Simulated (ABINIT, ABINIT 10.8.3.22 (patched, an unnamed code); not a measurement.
**LaAlH6 (R-3m): one start, several treatments of the self-energy**

Aim: compare treatments of exchange, screening and correlation for the gap of LaAlH6 (R-3m).

Method: PBEsol and many-body steps on it, plane waves, in ABINIT 10.8.3.22 (patched build).

## Step 1: The structure

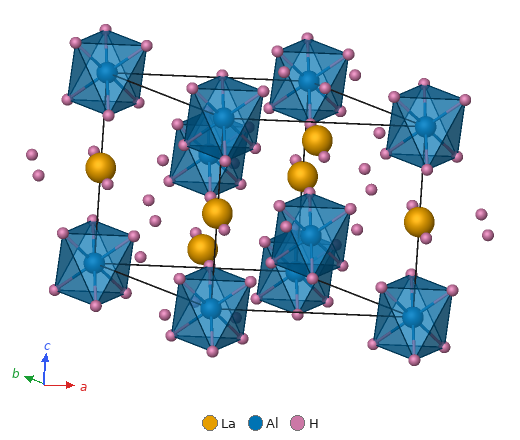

The starting structure, seen slightly off an axis (lanthanum orange, aluminium blue, hydrogen pink). This picture shows the conventional cell, with its axes. Some periodic images of atoms are drawn too.

The cell and positions are those that the Materials Project relaxed with its own functionals (PBE, PBE+U or r2SCAN), kept fixed. Spin-orbit coupling is left out unless a step names it.

## Step 2: Empty states on the mesh, 2×2×2 mesh, 147 bands

This step: ABINIT 10.8.3.22 (patched build); DFT, PBEsol, plane waves, norm-conserving pseudopotentials.

The sums over transitions need many empty states on a uniform mesh; this step solves for them.

run.abi

```
acell 3*1.0 Angstrom
rprim 
  3.258000458606 1.881007441796 2.097130288200
  -3.258000458606 1.881007441796 2.097130288200
  -0.000000000000 -3.762014883593 2.097130288200
ntypat 3
znucl 57 13 1
natom 8
typat 1 2 3 3 3 3 3 3
xred 
  0.500000000000 0.500000000000 0.500000000000
  0.000000000000 0.000000000000 0.000000000000
  0.939950120000 0.291822870000 0.291822870000
  0.291822870000 0.939950120000 0.291822870000
  0.291822870000 0.291822870000 0.939950120000
  0.060049880000 0.708177130000 0.708177130000
  0.708177130000 0.060049880000 0.708177130000
  0.708177130000 0.708177130000 0.060049880000
pp_dirpath "pseudos"
pseudos "La.upf, Al.upf, H.upf"
ecut 50
ngkpt 2 2 2
nshiftk 1
shiftk 0 0 0
kptopt 1
chksymbreak 0
iscf -2
irdden 1
istwfk *1
nband 147
nbdbuf 12
tolwfr 1e-09
nstep 60
prtvol 0
indata_prefix "in"
outdata_prefix "out"
tmpdata_prefix "tmp"
```

The run is started by

```bash
$ abinit run.abi > log
```

Numbers of over 12 decimals in the logs are rounded to 6 here.

Log:

```text
.Version 10.8.3.22 of ABINIT. v10.8.2 released Aug 2026.

 Symmetries : space group R-3 m (#166); Bravais hR (rhombohedral)
[... echo of the input left out ...]
== DATASET  1 ==================================================================
-   mpi_nproc: 1, omp_nthreads: -1 (-1 if OMP is not activated)

--- !DatasetInfo
iteration_state: {dtset: 1, }
dimensions: {natom: 8, nkpt: 4, mband: 147, nsppol: 1, nspinor: 1, nspden: 1, mpw: 8790, }
cutoff_energies: {ecut:  50.0, pawecutdg:  -1.0, }
[...]
2.60892    2.60920    2.60920    2.65735    2.66928    2.66928    2.67425    2.68030
   2.68030    2.68173    2.71964    2.71964    2.75364    2.81290    2.81290    2.82698
   2.86709    2.92048    2.92682
 prteigrs : prtvol=0 or 1, do not print more k-points.

== END DATASET(S) ==============================================================
================================================================================

 -outvars: echo values of variables after computation  --------
            nband         147
             nkpt           4
          spgroup         166
 [... the other variables as echoed above ...]

 Calculation completed.
```

Elapsed: 2.9 min, on 1 MPI rank of Arm Neoverse V1, shared host; peak memory 0.16 GiB.

Numbers from this step:

```
gap                                                           : 2.302 eV
k of the valence top                                          : 0.5, 0, 0
k of the conduction bottom                                    : 0, 0, 0
least direct gap                                              : 3.039 eV
k points computed                                             : 4
lowest point of the top converged band, above the valence top : 68.1248 eV
```

On this mesh the gap is 2.302 eV.

The density comes from a self-consistent run that is not shown.

## Step 3: Screening, 2×2×2 mesh, 61 bands, screening to 114.3 eV

The RPA dielectric matrix is built and inverted for each q.

This step: RPA screening on PBEsol, plane waves, norm-conserving pseudopotentials.

Changes to run.abi since step 2:

```diff
@@ -26,10 +26,11 @@
 chksymbreak 0
-iscf -2
-irdden 1
 istwfk *1
-nband 147
-nbdbuf 12
-tolwfr 1e-09
-nstep 60
-prtvol 0
+occopt 1
+irdwfk 1
+optdriver 3
+nband 61
+ecuteps 4.2
+inclvkb 2
+awtr 1
+symchi 1
 indata_prefix "in"
```

The run is started by

```bash
$ abinit run.abi > log
```

Log:

```text
.Version 10.8.3.22 of ABINIT. v10.8.2 released Aug 2026.

 Symmetries : space group R-3 m (#166); Bravais hR (rhombohedral)
[... echo of the input left out ...]
== DATASET  1 ==================================================================
-   mpi_nproc: 1, omp_nthreads: -1 (-1 if OMP is not activated)

--- !DatasetInfo
iteration_state: {dtset: 1, }
dimensions: {natom: 8, nkpt: 4, mband: 61, nsppol: 1, nspinor: 1, nspden: 1, mpw: 8790, }
cutoff_energies: {ecut:  50.0, pawecutdg:  -1.0, }
electrons: {nelect:   2.00000000E+01, charge:   0.00000000E+00, occopt:   1.00000000E+00, tsmear:   1.00000000E-02, }

 SCREENING: Calculation of the susceptibility and dielectric matrices

 Based on a program developped by R.W. Godby, V. Olevano, G. Onida, and L. Reining.
 Incorporated in ABINIT by V. Olevano, G.-M. Rignanese, and M. Torrent.
.Using double precision arithmetic ; gwpc =  8

[... cell and pseudopotentials left out ...]
--------------------------------------------------------------------------------

 ==== K-mesh for the wavefunctions ====
 Number of points in the irreducible wedge :     4
[... list of points left out ...]
 Together with 12 symmetry operations and time-reversal symmetry
 yields     8 points in the full Brillouin Zone.

 ==== Q-mesh for the screening function ====
 Number of points in the irreducible wedge :     4
[... list of points left out ...]
 Together with 12 symmetry operations and time-reversal symmetry
 yields     8 points in the full Brillouin Zone.

 setmesh: FFT mesh size selected  =    36x   36x   36
          total number of points  =        46656

 vcoul_init : cutoff-mode = AUXILIARY_FUNCTION
 q-points for optical limit:   1
     1)      0.000010    0.000020    0.000030

- screening: taking advantage of time-reversal symmetry
- Maximum band index for partially occupied states nbvw = 10
- Remaining bands to be divided among processors   nbcw = 51
- Number of bands treated by each node ~51

 Number of electrons calculated from density =   20.0000; Expected =   20.0000
 average of density, n =  0.038434
 r_s =    1.8382
 omega_plasma =   18.9109 [eV]

 calculating chi0 at frequencies [eV] :
  1    0.000000E+00    0.000000E+00
  2    0.000000E+00    1.891094E+01

--------------------------------------------------------------------------------
  q-point number  1        q = ( 0.000000, 0.000000, 0.000000) [r.l.u.]
--------------------------------------------------------------------------------
[... chi0 elements left out ...]
 For q-point:  0.000010 0.000020 0.000030
  dielectric constant =   8.1047
  dielectric constant without local fields =   8.9929

  Average fulfillment of the sum rule on Im[epsilon] for q-point    1 :     65.07  [%]
[... wings left out ...]
  q-point number  2        q = ( 0.500000, 0.000000, 0.000000) [r.l.u.]
--------------------------------------------------------------------------------
[... chi0 elements left out ...]
  Average fulfillment of the sum rule on Im[epsilon] for q-point    2 :     77.48  [%]

 [... 2 further q-points ...]
```

Elapsed: 21 s, on 1 MPI rank; peak memory 0.4 GiB.

This step gave:

```yaml
eps_infinity_with_local_fields_on_this_mesh_along_the_program_s_q_direction: 8.105
the_same_without_local_fields: 8.993
plasma_frequency: 18.91 eV
plane_waves_in_the_screening_matrix: 213
```

Local fields lower ε∞ by 10 %. On a Γ-centred mesh this coarse the value itself is usually too large, while a short band sum pulls it down.

## Step 4: G0W0, Godby-Needs plasmon pole

The self-energy is evaluated for the states that the input lists, and the levels follow from it, in one-shot runs by the linearised quasiparticle equation.

This step: G0W0 on PBEsol, plane waves, norm-conserving pseudopotentials.

Changes to run.abi since step 3:

```diff
@@ -29,8 +29,19 @@
 irdwfk 1
-optdriver 3
+optdriver 4
 nband 61
+gwcalctyp 0
+ecutsigx 50
+symsigma 1
+nkptgw 3
+kptgw 
+  0.5000000000 0.0000000000 0.0000000000
+  0.0000000000 0.0000000000 0.0000000000
+  0.5000000000 0.5000000000 0.0000000000
+bdgw 
+  9 12
+  8 12
+  9 12
 ecuteps 4.2
-inclvkb 2
-awtr 1
-symchi 1
+irdscr 1
+ppmodel 1
 indata_prefix "in"
```

The run is started by

```bash
$ abinit run.abi > log
```

Log:

```text
.Version 10.8.3.22 of ABINIT. v10.8.2 released Aug 2026.

 Symmetries : space group R-3 m (#166); Bravais hR (rhombohedral)
[... echo of the input left out ...]
== DATASET  1 ==================================================================
-   mpi_nproc: 1, omp_nthreads: -1 (-1 if OMP is not activated)

--- !DatasetInfo
iteration_state: {dtset: 1, }
dimensions: {natom: 8, nkpt: 4, mband: 61, nsppol: 1, nspinor: 1, nspden: 1, mpw: 8790, }
cutoff_energies: {ecut:  50.0, pawecutdg:  -1.0, }
electrons: {nelect:   2.00000000E+01, charge:   0.00000000E+00, occopt:   1.00000000E+00, tsmear:   1.00000000E-02, }

 SIGMA: Calculation of the GW corrections

 Based on a program developped by R.W. Godby, V. Olevano, G. Onida, and L. Reining.
 Incorporated in ABINIT by V. Olevano, G.-M. Rignanese, and M. Torrent.
.Using double precision arithmetic ; gwpc =  8

[... cell and pseudopotentials left out ...]
--------------------------------------------------------------------------------

 ==== K-mesh for the wavefunctions ====
 Number of points in the irreducible wedge :     4
[... list of points left out ...]
 Together with 12 symmetry operations and time-reversal symmetry
 yields     8 points in the full Brillouin Zone.

 ==== Q-mesh for screening function ====
 Number of points in the irreducible wedge :     4
[... list of points left out ...]
 Together with 12 symmetry operations and time-reversal symmetry
 yields     8 points in the full Brillouin Zone.

 vcoul_init : cutoff-mode = AUXILIARY_FUNCTION
 q-points for optical limit:   1
     1)      0.000010    0.000020    0.000030
 setmesh: FFT mesh size selected  =    54x   54x   54
          total number of points  =       157464

 Number of electrons calculated from density =   20.0000; Expected =   20.0000
 average of density, n =  0.038434
 r_s =    1.8382
 omega_plasma =   18.9109 [eV]

 === KS Band Gaps ===
  >>>> For spin  1
   Minimum direct gap =   3.0388 [eV], located at k-point      :   0.5000  0.5000  0.0000
   Fundamental gap    =   2.3022 [eV], Top of valence bands at :   0.5000  0.0000  0.0000
                                       Bottom of conduction at :   0.0000  0.0000  0.0000
 SIGMA fundamental parameters:
 PLASMON POLE MODEL  1
 number of plane-waves for SigmaX                 8773
 number of plane-waves for SigmaC and W            213
 number of plane-waves for wavefunctions          8773
 number of bands                                    61
 number of independent spin polarizations            1
 number of spinorial components                      1
 number of k-points in IBZ                           4
 number of q-points in IBZ                           4
 number of symmetry operations                      12
 number of k-points in BZ                            8
 number of q-points in BZ                            8
 number of frequencies for dSigma/dE                 9
 frequency step for dSigma/dE [eV]                0.25
 number of omega for Sigma on real axis              0
 max omega for Sigma on real axis  [eV]           0.00
 zcut for avoiding poles [eV]                     0.10

 EPSILON^-1 parameters (SCR file):
 dimension of the eps^-1 matrix on file            213
 dimension of the eps^-1 matrix used               213
 number of plane-waves for wavefunctions          8773
 number of bands                                    61
 number of q-points in IBZ                           4
 number of frequencies                               2
 number of real frequencies                          1
 number of imag frequencies                          1

 matrix elements of self-energy operator (all in [eV])

 Perturbative Calculation

--- !SelfEnergy_ee
iteration_state: {dtset: 1, }
kpoint     : [   0.500,    0.000,    0.000, ]
spin       : 1
KS_gap     :    3.078
QP_gap     :    3.977
Delta_QP_KS:    0.899
data: !SigmaeeData |
     Band     E0 <VxcDFT>   SigX SigC(E0)      Z dSigC/dE  Sig(E)    E-E0       E
        9   3.401 -12.049 -14.573   2.377   0.779  -0.284 -12.163  -0.114   3.287
       10   3.747 -12.221 -14.608   2.293   0.780  -0.281 -12.294  -0.073   3.674
       11   6.825 -10.138  -5.192  -3.917   0.802  -0.246  -9.312   0.826   7.651
       12   6.965 -14.189  -3.458  -6.690   0.739  -0.353 -11.202   2.987   9.952

--- !SelfEnergy_ee
iteration_state: {dtset: 1, }
kpoint     : [   0.000,    0.000,    0.000, ]
spin       : 1
KS_gap     :    3.975
QP_gap     :    5.322
Delta_QP_KS:    1.347
data: !SigmaeeData |
     Band     E0 <VxcDFT>   SigX SigC(E0)      Z dSigC/dE  Sig(E)    E-E0       E
        8   1.966 -11.363 -14.785   2.881   0.771  -0.297 -11.780  -0.417   1.549
        9   1.966 -11.363 -14.785   2.881   0.771  -0.297 -11.780  -0.417   1.549
[...]
--- !SelfEnergy_ee
iteration_state: {dtset: 1, }
kpoint     : [   0.500,    0.500,    0.000, ]
spin       : 1
KS_gap     :    3.039
QP_gap     :    4.197
Delta_QP_KS:    1.158
data: !SigmaeeData |
     Band     E0 <VxcDFT>   SigX SigC(E0)      Z dSigC/dE  Sig(E)    E-E0       E
[...]
10   3.090 -11.471 -14.221   2.355   0.782  -0.279 -11.780  -0.309   2.781
       11   6.128 -10.055  -5.191  -3.811   0.806  -0.240  -9.206   0.849   6.977
       12   7.011 -14.961  -3.604  -6.951   0.731  -0.368 -11.739   3.222  10.233

== END DATASET(S) ==============================================================
================================================================================

 -outvars: echo values of variables after computation  --------
           etotal      0.0000000000E+00
            nband          61
             nkpt           4
          spgroup         166
 [... the other variables as echoed above ...]

 Calculation completed.
```

Wall time 15 s (1 MPI rank); peak memory 0.3 GiB.

This step gave:

| Property | Result |
| --- | --- |
| G0W0 gap on the points computed | 3.303 eV |
| starting gap on the mesh | 2.302 eV |
| k of the valence top | 0.5, 0, 0 |
| k of the conduction bottom | 0.5, 0.5, 0 |
| Z at the valence top | 0.78 |
| Z at the conduction bottom | 0.806 |
| least direct G0W0 gap on the computed points | 3.977 eV |

The gap on the mesh goes from 2.30 eV to 3.30 eV, a correction of +1.00 eV.

## Step 5: G0W0, Hybertsen-Louie plasmon pole

Changes to run.abi since step 4:

```diff
@@ -45,3 +45,3 @@
 irdscr 1
-ppmodel 1
+ppmodel 2
 indata_prefix "in"
```

The run is started by

```bash
$ abinit run.abi > log
```

Log:

```text
.Version 10.8.3.22 of ABINIT. v10.8.2 released Aug 2026.

 Symmetries : space group R-3 m (#166); Bravais hR (rhombohedral)
[... echo of the input left out ...]
== DATASET  1 ==================================================================
-   mpi_nproc: 1, omp_nthreads: -1 (-1 if OMP is not activated)

--- !DatasetInfo
iteration_state: {dtset: 1, }
dimensions: {natom: 8, nkpt: 4, mband: 61, nsppol: 1, nspinor: 1, nspden: 1, mpw: 8790, }
cutoff_energies: {ecut:  50.0, pawecutdg:  -1.0, }
electrons: {nelect:   2.00000000E+01, charge:   0.00000000E+00, occopt:   1.00000000E+00, tsmear:   1.00000000E-02, }

 SIGMA: Calculation of the GW corrections

 Based on a program developped by R.W. Godby, V. Olevano, G. Onida, and L. Reining.
 Incorporated in ABINIT by V. Olevano, G.-M. Rignanese, and M. Torrent.
.Using double precision arithmetic ; gwpc =  8

[... cell and pseudopotentials left out ...]
--------------------------------------------------------------------------------

 ==== K-mesh for the wavefunctions ====
 Number of points in the irreducible wedge :     4
[... list of points left out ...]
 Together with 12 symmetry operations and time-reversal symmetry
 yields     8 points in the full Brillouin Zone.

 ==== Q-mesh for screening function ====
 Number of points in the irreducible wedge :     4
[... list of points left out ...]
 Together with 12 symmetry operations and time-reversal symmetry
 yields     8 points in the full Brillouin Zone.

 vcoul_init : cutoff-mode = AUXILIARY_FUNCTION
 q-points for optical limit:   1
     1)      0.000010    0.000020    0.000030
 setmesh: FFT mesh size selected  =    54x   54x   54
          total number of points  =       157464

 Number of electrons calculated from density =   20.0000; Expected =   20.0000
[...]
number of plane-waves for wavefunctions          8773
 number of bands                                    61
 number of q-points in IBZ                           4
 number of frequencies                               2
 number of real frequencies                          1
 number of imag frequencies                          1

 matrix elements of self-energy operator (all in [eV])

 Perturbative Calculation

--- !SelfEnergy_ee
iteration_state: {dtset: 1, }
kpoint     : [   0.500,    0.000,    0.000, ]
spin       : 1
KS_gap     :    3.078
QP_gap     :    4.112
Delta_QP_KS:    1.034
data: !SigmaeeData |
     Band     E0 <VxcDFT>   SigX SigC(E0)      Z dSigC/dE  Sig(E)    E-E0       E
        9   3.401 -12.049 -14.573   2.175   0.809  -0.236 -12.331  -0.282   3.119
       10   3.747 -12.221 -14.608   2.112   0.811  -0.232 -12.444  -0.224   3.524
       11   6.825 -10.138  -5.192  -3.968   0.828  -0.207  -9.327   0.811   7.636
[...]
--- !SelfEnergy_ee
iteration_state: {dtset: 1, }
kpoint     : [   0.000,    0.000,    0.000, ]
spin       : 1
KS_gap     :    3.975
QP_gap     :    5.472
Delta_QP_KS:    1.497
data: !SigmaeeData |
     Band     E0 <VxcDFT>   SigX SigC(E0)      Z dSigC/dE  Sig(E)    E-E0       E
[...]
--- !SelfEnergy_ee
iteration_state: {dtset: 1, }
kpoint     : [   0.500,    0.500,    0.000, ]
spin       : 1
KS_gap     :    3.039
QP_gap     :    4.297
Delta_QP_KS:    1.258
data: !SigmaeeData |
     Band     E0 <VxcDFT>   SigX SigC(E0)      Z dSigC/dE  Sig(E)    E-E0       E
[...]
11   6.128 -10.055  -5.191  -3.892   0.830  -0.204  -9.248   0.807   6.935
       12   7.011 -14.961  -3.604  -7.233   0.780  -0.281 -11.743   3.217  10.228

== END DATASET(S) ==============================================================
================================================================================

 -outvars: echo values of variables after computation  --------
           etotal      0.0000000000E+00
            nband          61
             nkpt           4
          spgroup         166
 [... the other variables as echoed above ...]

 Calculation completed.
```

Run time: 15 s. Hardware: 1 MPI rank; peak memory 0.3 GiB.

This step gave:

* G0W0 gap on the points computed: 3.411 eV
* starting gap on the mesh: 2.302 eV
* k of the valence top: 0.5, 0, 0
* k of the conduction bottom: 0.5, 0.5, 0
* Z at the valence top: 0.811
* Z at the conduction bottom: 0.83
* least direct G0W0 gap on the computed points: 4.112 eV

Against G0W0 in ABINIT (2×2×2 mesh, 61 bands, screening to 114.3 eV, Godby-Needs plasmon pole), the gap moves by +0.108 eV.

## Step 6: G0W0, von der Linden-Horsch plasmon pole

Changes to run.abi since step 5:

```diff
@@ -45,3 +45,3 @@
 irdscr 1
-ppmodel 2
+ppmodel 3
 indata_prefix "in"
```

The run is started by

```bash
$ abinit run.abi > log
```

Log:

```text
.Version 10.8.3.22 of ABINIT. v10.8.2 released Aug 2026.

 Symmetries : space group R-3 m (#166); Bravais hR (rhombohedral)
[... echo of the input left out ...]
== DATASET  1 ==================================================================
-   mpi_nproc: 1, omp_nthreads: -1 (-1 if OMP is not activated)

--- !DatasetInfo
iteration_state: {dtset: 1, }
dimensions: {natom: 8, nkpt: 4, mband: 61, nsppol: 1, nspinor: 1, nspden: 1, mpw: 8790, }
cutoff_energies: {ecut:  50.0, pawecutdg:  -1.0, }
[...]
Band     E0 <VxcDFT>   SigX SigC(E0)      Z dSigC/dE  Sig(E)    E-E0       E
[...]
11   6.128 -10.055  -5.191  -3.981   0.833  -0.200  -9.320   0.735   6.864
       12   7.011 -14.961  -3.604  -7.030   0.775  -0.291 -11.609   3.351  10.362

== END DATASET(S) ==============================================================
================================================================================

 -outvars: echo values of variables after computation  --------
           etotal      0.0000000000E+00
            nband          61
             nkpt           4
          spgroup         166
 [... the other variables as echoed above ...]

 Calculation completed.
```

Wall time 8.8 s (1 MPI rank); peak memory 0.29 GiB.

This step gave:

| Property | Result |
| --- | --- |
| G0W0 gap on the points computed | 3.359 eV |
| starting gap on the mesh | 2.302 eV |
| k of the valence top | 0.5, 0, 0 |
| k of the conduction bottom | 0.5, 0.5, 0 |
| least direct G0W0 gap on the computed points | 4.049 eV |

Against G0W0 in ABINIT (2×2×2 mesh, 61 bands, screening to 114.3 eV, Godby-Needs plasmon pole), the gap moves by +0.056 eV.

(Continued in part 2 of 2.)

[Paths, hosts, dates, memory and timing lines, banners, echoed tables and standing remarks are left out of the program output.]

[Logs are printed without paths, hosts, clocks, repeated set-up lines and the standing remarks that a program may print on its own settings, such as how far it seeks lower states.]

[Runs of the session that timed out or met a known fault of the program may be left out.]

[Hosts, paths, dates, database ids (printed as entryN), source tags and the programs' standing remarks are cut or masked in the printed files.]

[G0W0 gaps are taken among the corrected bands and points alone; a level outside them can change the order at an edge.]

[Where the unnamed code stands beside ABINIT at settings called matched, ABINIT's density can come from a denser mesh and the files from another edition; pairs whose starting gaps differed by over 0.03 eV were left out, so agreement reads better than it is.]
